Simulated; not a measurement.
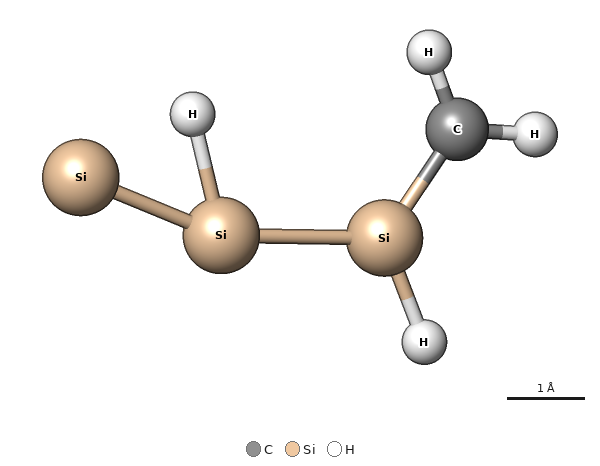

The starting structure (ball-and-stick view, seen at a tilt).

# CH₄Si₃: geometry relaxation

The run: geometry relaxation of CH₄Si₃. Method and program: RKS PBE0-D4/def2-TZVP.

## What the program printed
```
Functional definition: PBE0
  name "PBE0"
  cite "Adamo & Barone, J. Chem. Phys. 110, 6158 (1999) doi:10.1063/1.478522"
  cite "Perdew, Burke & Ernzerhof, Phys. Rev. Lett. 77, 3865 (1996) doi:10.1103/PhysRevLett.77.3865"
  parent pbe
  parameter a = 0.25
  parameter kappa = 0.804
  parameter beta = 0.06672455060314922
  exchange = (1 - a)*pbe_x(kappa = kappa, mu = beta*pi^2/3) + a*exact_x
  correlation = pbe_c(beta = beta)
1160 factors; their error is unknown
mean field evaluation 1: about -24711.1387 eV, gradient 6.0e1 eV
mean field evaluation 2: about -24675.9413 eV, gradient 1.0e2 eV
mean field evaluation 4: about -24718.9840 eV, gradient 2.0e1 eV
mean field evaluation 8: about -24720.7452 eV, gradient 1.9e-1 eV
mean field evaluation 16: about -24720.8447 eV, gradient 2.2e-3 eV
mean field -24720.84473007 eV, -908.4742874396 hartree, gradient 3.2e-5 eV, S^2 0.000000; 0 other end points of the search recorded, 0 dependent functions left out
the calculation of the forces begins
reference -24720.84476079 eV, -908.4742885687 hartree; 26, 26 occupied and 140, 140 virtual orbitals, 1160 factors
relax step   1: F+E_penalty+E_count = -24721.05184524 eV  Δ(F+E_penalty+E_count) = +0.000e0 eV  max|allowed force component| = 5.872e-1 eV/Å  Δτ_max = 0.0000 Å  (32 SCF iters, accepted)
these checks for a lower state are left out or cut short: starts, cluster_reference, orbital_swaps, neighbouring_geometries, increment
1160 factors; their error is unknown
mean field -24720.87736550 eV, -908.4754867695 hartree, gradient 1.6e-5 eV, S^2 0.000000; 0 other end points of the search recorded, 0 dependent functions left out
the calculation of the forces begins
reference -24720.87739615 eV, -908.4754878959 hartree; 26, 26 occupied and 140, 140 virtual orbitals, 1160 factors
relax step   2: F+E_penalty+E_count = -24721.08539904 eV  Δ(F+E_penalty+E_count) = -3.355e-2 eV  max|allowed force component| = 2.442e-1 eV/Å  Δτ_max = 0.0303 Å  (35 SCF iters, accepted)
these checks for a lower state are left out or cut short: starts, cluster_reference, orbital_swaps, neighbouring_geometries, increment
1160 factors; their error is unknown
mean field evaluation 32: about -24720.8654 eV, gradient 1.6e-3 eV
mean field -24720.86542797 eV, -908.4750480735 hartree, gradient 1.3e-5 eV, S^2 0.000000; 0 other end points of the search recorded, 0 dependent functions left out
the calculation of the forces begins
reference -24720.86545873 eV, -908.4750492039 hartree; 26, 26 occupied and 140, 140 virtual orbitals, 1160 factors
relax step   3: F+E_penalty+E_count = -24721.07382618 eV  Δ(F+E_penalty+E_count) = +1.157e-2 eV  max|allowed force component| = 3.284e-1 eV/Å  Δτ_max = 0.0672 Å  (35 SCF iters, rejected (line search))
these checks for a lower state are left out or cut short: starts, cluster_reference, orbital_swaps, neighbouring_geometries, increment
1160 factors; their error is unknown
mean field -24720.88061718 eV, -908.4756062667 hartree, gradient 1.5e-5 eV, S^2 0.000000; 0 other end points of the search recorded, 0 dependent functions left out
the calculation of the forces begins
reference -24720.88064782 eV, -908.4756073926 hartree; 26, 26 occupied and 140, 140 virtual orbitals, 1160 factors
relax step   4: F+E_penalty+E_count = -24721.08824683 eV  Δ(F+E_penalty+E_count) = -2.848e-3 eV  max|allowed force component| = 1.469e-1 eV/Å  Δτ_max = 0.0336 Å  (35 SCF iters, accepted)
these checks for a lower state are left out or cut short: starts, cluster_reference, orbital_swaps, neighbouring_geometries, increment
1160 factors; their error is unknown
mean field -24720.88116499 eV, -908.4756263983 hartree, gradient 1.5e-5 eV, S^2 0.000000; 0 other end points of the search recorded, 0 dependent functions left out
the calculation of the forces begins
reference -24720.88119563 eV, -908.4756275243 hartree; 26, 26 occupied and 140, 140 virtual orbitals, 1160 factors
relax step   5: F+E_penalty+E_count = -24721.08909304 eV  Δ(F+E_penalty+E_count) = -8.462e-4 eV  max|allowed force component| = 4.517e-2 eV/Å  Δτ_max = 0.0185 Å  (36 SCF iters, accepted)
these checks for a lower state are left out or cut short: starts, cluster_reference, orbital_swaps, neighbouring_geometries, increment
1160 factors; their error is unknown
mean field -24720.88132465 eV, -908.4756322655 hartree, gradient 1.5e-5 eV, S^2 0.000000; 0 other end points of the search recorded, 0 dependent functions left out
the calculation of the forces begins
reference -24720.88135529 eV, -908.4756333915 hartree; 26, 26 occupied and 140, 140 virtual orbitals, 1160 factors
relax step   6: F+E_penalty+E_count = -24721.08937854 eV  Δ(F+E_penalty+E_count) = -2.855e-4 eV  max|allowed force component| = 1.335e-2 eV/Å  Δτ_max = 0.0135 Å  (36 SCF iters, accepted)
these checks for a lower state are left out or cut short: starts, cluster_reference, orbital_swaps, neighbouring_geometries, increment
1160 factors; their error is unknown
mean field -24720.88135172 eV, -908.4756332604 hartree, gradient 1.5e-5 eV, S^2 0.000000; 0 other end points of the search recorded, 0 dependent functions left out
the calculation of the forces begins
reference -24720.88138236 eV, -908.4756343865 hartree; 26, 26 occupied and 140, 140 virtual orbitals, 1160 factors
relax step   7: F+E_penalty+E_count = -24721.08938935 eV  Δ(F+E_penalty+E_count) = -1.081e-5 eV  max|allowed force component| = 1.591e-3 eV/Å  Δτ_max = 0.0016 Å  (25 SCF iters, accepted)
1160 factors; their error is unknown
mean field evaluation 64: about -24711.0302 eV, gradient 6.0e1 eV
```

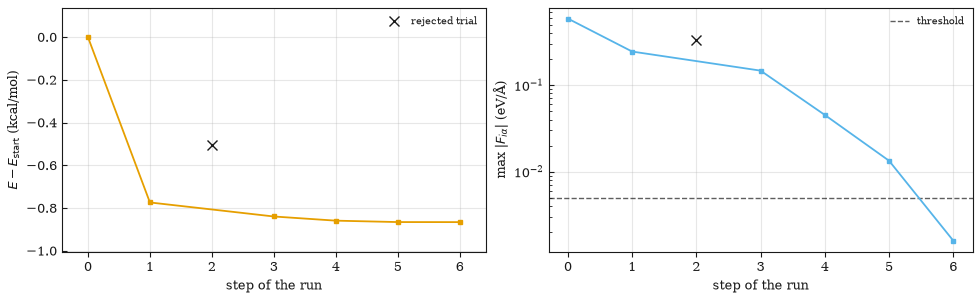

Progress of the relaxation, step by step (the first geometry is step 0 here and step 1 in the log).

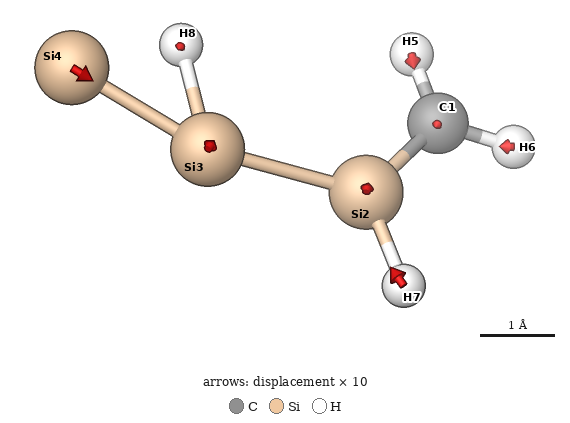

The starting structure with the displacements as red arrows, magnified 10 times (ball-and-stick view, seen at a tilt). The two geometries are laid on each other by the best rigid fit. The atom that moves furthest after the best rigid fit is Si4 (0.035 Å). Largest moves by element: Si 0.035 Å, H 0.034 Å, C 0.010 Å. Among the contacts that change: Si3–Si4 2.147 → 2.114 Å, C1–Si2 1.732 → 1.707 Å, Si3–H8 1.659 → 1.636 Å, Si2–H7 1.499 → 1.481 Å. Over 6 geometry steps the energy falls by 0.87 kcal/mol. The largest force component goes from 0.59 to 0.0016 eV/Å. The line search rejected the trial step at point 2 (counted from 0) and went back. (Atoms are counted from 1 in the order of the input.)

```
mean field -24720.88135172 eV, -908.4756332604 hartree, gradient 1.4e-5 eV, S^2 0.000000; 1 other end points of the search recorded, 0 dependent functions left out
the calculation of the forces begins
reference -24720.88138236 eV, -908.4756343865 hartree; 26, 26 occupied and 140, 140 virtual orbitals, 1160 factors
Total energy: -24721.08941999 eV, -908.4832796284 hartree
Atom 0 at    -0.311622     1.534180    -0.752088 Å, force     0.000561    -0.000335     0.000189 eV/Å
Atom 1 at     0.879139     0.471691    -0.147301 Å, force     0.000395    -0.001591     0.000914 eV/Å
Atom 2 at     0.412340    -1.575441     0.780913 Å, force     0.000619     0.001464    -0.000637 eV/Å
Atom 3 at    -0.677766    -3.247663     1.477428 Å, force    -0.000140    -0.000144     0.000033 eV/Å
Atom 4 at    -1.368282     1.297776    -0.730928 Å, force    -0.000195     0.000179    -0.000199 eV/Å
Atom 5 at    -0.045296     2.493154    -1.182982 Å, force    -0.000435     0.000440    -0.000180 eV/Å
Atom 6 at     2.321563     0.806195    -0.181527 Å, force    -0.000629    -0.000046    -0.000127 eV/Å
Atom 7 at    -1.210074    -1.779892     0.736488 Å, force    -0.000178     0.000033     0.000007 eV/Å
Dipole moment:     0.165871     0.068860    -0.018260 e Å
```

## Trajectory as extended XYZ (Å, eV, eV/Å), 7 frames, from step=1 to step=7
```
8
Properties=species:S:1:pos:R:3:forces:R:3 step=1 energy=-24721.05185
C    -0.3195    1.5382   -0.7560    0.1411  -0.0766   0.0577
Si    0.8955    0.4668   -0.1437   -0.2888   0.4733  -0.2493
Si    0.4281   -1.5863    0.7871   -0.4223  -0.3629   0.1346
Si   -0.6971   -3.2751    1.4885    0.2470   0.5496  -0.2385
H    -1.3928    1.2968   -0.7324    0.5872   0.1217  -0.0110
H    -0.0462    2.5131   -1.1918   -0.1577  -0.5245   0.2309
H     2.3513    0.8217   -0.1860   -0.3114  -0.0829   0.0117
H    -1.2192   -1.7753    0.7343    0.2049  -0.0977   0.0640
8
Properties=species:S:1:pos:R:3:forces:R:3 step=2 energy=-24721.08540
C    -0.3173    1.5358   -0.7452    0.1424  -0.1380   0.0223
Si    0.8835    0.4650   -0.1440   -0.1581   0.2442  -0.1236
Si    0.4239   -1.5826    0.7847   -0.1197  -0.0404   0.0111
Si   -0.6865   -3.2491    1.4771    0.0170   0.0924  -0.0425
H    -1.3772    1.2937   -0.7342    0.1500   0.0445   0.0161
H    -0.0447    2.4939   -1.1857   -0.0493  -0.1335   0.0782
H     2.3271    0.8114   -0.1846   -0.0721  -0.0210   0.0084
H    -1.2087   -1.7682    0.7319    0.0899  -0.0482   0.0300
8
Properties=species:S:1:pos:R:3:forces:R:3 step=3 energy=-24721.07383 accepted=F
C    -0.3079    1.5014   -0.8022   -0.0993   0.1842   0.3284
Si    0.8831    0.4702   -0.1447   -0.0321  -0.0010  -0.0371
Si    0.4152   -1.5750    0.7822    0.0626   0.0317  -0.0254
Si   -0.6871   -3.2376    1.4714   -0.0293  -0.0712   0.0330
H    -1.3697    1.3007   -0.6976    0.0812  -0.0618  -0.1580
H    -0.0488    2.4918   -1.1641    0.0019  -0.0771  -0.1095
H     2.3202    0.8177   -0.1765    0.0455  -0.0186  -0.0259
H    -1.2051   -1.7692    0.7315   -0.0304   0.0137  -0.0055
8
Properties=species:S:1:pos:R:3:forces:R:3 step=4 energy=-24721.08825
C    -0.3095    1.5365   -0.7525   -0.1469   0.0733  -0.0506
Si    0.8729    0.4674   -0.1476    0.0203  -0.0172   0.0135
Si    0.4124   -1.5813    0.7843   -0.0043   0.0093  -0.0062
Si   -0.6708   -3.2577    1.4830    0.0084  -0.0017   0.0015
H    -1.3734    1.3252   -0.7456    0.0701  -0.0551   0.0340
H    -0.0351    2.4945   -1.1813    0.0522  -0.0034   0.0057
H     2.3135    0.8101   -0.1840    0.0007  -0.0175   0.0079
H    -1.2099   -1.7947    0.7436   -0.0005   0.0123  -0.0057
8
Properties=species:S:1:pos:R:3:forces:R:3 step=5 energy=-24721.08909
C    -0.3121    1.5338   -0.7504   -0.0304   0.0190  -0.0215
Si    0.8778    0.4688   -0.1459   -0.0236   0.0292  -0.0147
Si    0.4140   -1.5787    0.7824   -0.0098  -0.0020   0.0010
Si   -0.6765   -3.2510    1.4789    0.0011   0.0036  -0.0017
H    -1.3725    1.3089   -0.7368    0.0452  -0.0226   0.0181
H    -0.0401    2.4913   -1.1828    0.0128  -0.0164   0.0132
H     2.3188    0.8100   -0.1835   -0.0047  -0.0103   0.0046
H    -1.2095   -1.7832    0.7382    0.0094  -0.0006   0.0009
8
Properties=species:S:1:pos:R:3:forces:R:3 step=6 energy=-24721.08938
C    -0.3112    1.5342   -0.7521   -0.0068   0.0134  -0.0069
Si    0.8790    0.4714   -0.1471    0.0077   0.0034  -0.0013
Si    0.4126   -1.5754    0.7810   -0.0024  -0.0019   0.0006
Si   -0.6778   -3.2474    1.4774   -0.0004   0.0001  -0.0001
H    -1.3678    1.2977   -0.7310   -0.0018  -0.0033   0.0016
H    -0.0467    2.4939   -1.1833    0.0043  -0.0112   0.0054
H     2.3216    0.8051   -0.1812   -0.0009   0.0006   0.0000
H    -1.2098   -1.7796    0.7362    0.0003  -0.0010   0.0006
8
Properties=species:S:1:pos:R:3:forces:R:3 step=7 energy=-24721.08939
C    -0.3116    1.5342   -0.7521    0.0006  -0.0003   0.0002
Si    0.8791    0.4717   -0.1473    0.0004  -0.0016   0.0009
Si    0.4123   -1.5754    0.7809    0.0006   0.0015  -0.0006
Si   -0.6778   -3.2477    1.4774   -0.0001  -0.0001   0.0000
H    -1.3683    1.2978   -0.7309   -0.0002   0.0002  -0.0002
H    -0.0453    2.4932   -1.1830   -0.0004   0.0004  -0.0002
H     2.3216    0.8062   -0.1815   -0.0006   0.0000  -0.0001
H    -1.2101   -1.7799    0.7365   -0.0002   0.0000   0.0000
```

This output came from the following input.

## Input
```yaml
crystal:
  periodic: [false, false, false]
  atoms:
    - {symbol: C, position_ang: [-0.319504, 1.538250, -0.756015]}
    - {symbol: Si, position_ang: [0.895456, 0.466841, -0.143701]}
    - {symbol: Si, position_ang: [0.428055, -1.586267, 0.787126]}
    - {symbol: Si, position_ang: [-0.697111, -3.275098, 1.488495]}
    - {symbol: H, position_ang: [-1.392818, 1.296807, -0.732433]}
    - {symbol: H, position_ang: [-0.046185, 2.513101, -1.191777]}
    - {symbol: H, position_ang: [2.351297, 0.821667, -0.185994]}
    - {symbol: H, position_ang: [-1.219190, -1.775300, 0.734300]}
basis:
  gaussian: {orbitals: def2-TZVP}
hamiltonian: {xc: pbe0, dispersion: d4}
relax: {f_tol: 0.005, max_steps: 200}
```

Run as:
```bash
dft run in.yaml --threads 2 --pin off --events-out ev --progress --plain --max-ram 4352MiB
```

## Summary

```json
{"quantity": "outcome", "value": "converged"}
{"quantity": "total energy", "value": "−24721.0894 eV"}
{"quantity": "mean-field energy", "value": "−24720.8814 eV"}
{"quantity": "dispersion energy", "value": "−0.2080 eV"}
{"quantity": "SCF solution under orbital rotations", "value": "stable"}
{"quantity": "largest force (length of the vector) at the end", "value": "0.002 eV/Å"}
{"quantity": "dipole moment", "value": "0.87 D"}
{"quantity": "hardware", "value": "2 threads of Intel Xeon @ 2.50GHz, 11 GiB of memory available, shared host"}
{"quantity": "wall time", "value": "58 s (CPU time 1.8 min)"}
{"quantity": "peak memory", "value": "0.4 GiB"}
```
